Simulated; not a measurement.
# The band structure of PtTe₂

A single layer of PtTe₂ with a hexagonal cell, 2.8 Å from its lowest to its highest nuclei; a = 4.024 Å in the plane. The plot shows bands taken from a PBE calculation by the program (a plane-wave cutoff of 420 eV and 8 × 8 × 1 k-points). Zero is the top of the valence band.

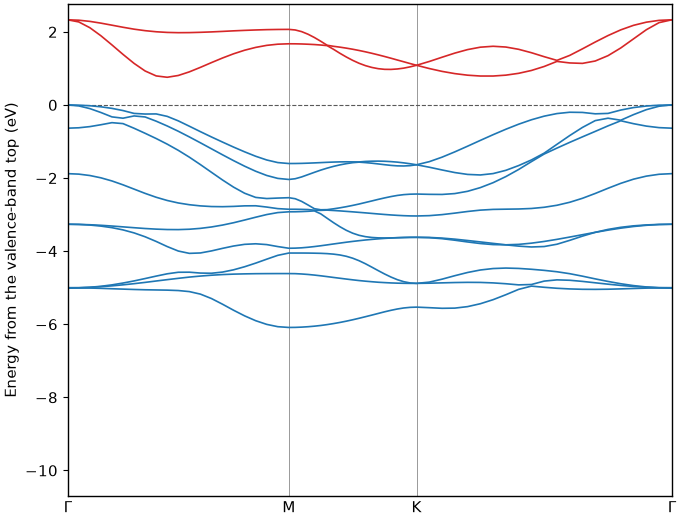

Along this path the valence-band top lies at Γ and the conduction-band bottom between Γ and M (about 45 % of the way from Γ). The gap between them is 0.76 eV and indirect; the smallest vertical gap is 1.04 eV, between Γ and M (about 40 % of the way from Γ). The top valence bands (9 of them) reach down to −6.1 eV. Spin–orbit coupling is left out.

Run time: 3.1 s on 4 threads of Intel Xeon 6975P-C (Granite Rapids), shared host (SCF and bands, PBE, Te2Pt, 3 atoms, k-mesh 8×8×1, cutoff 420 eV).
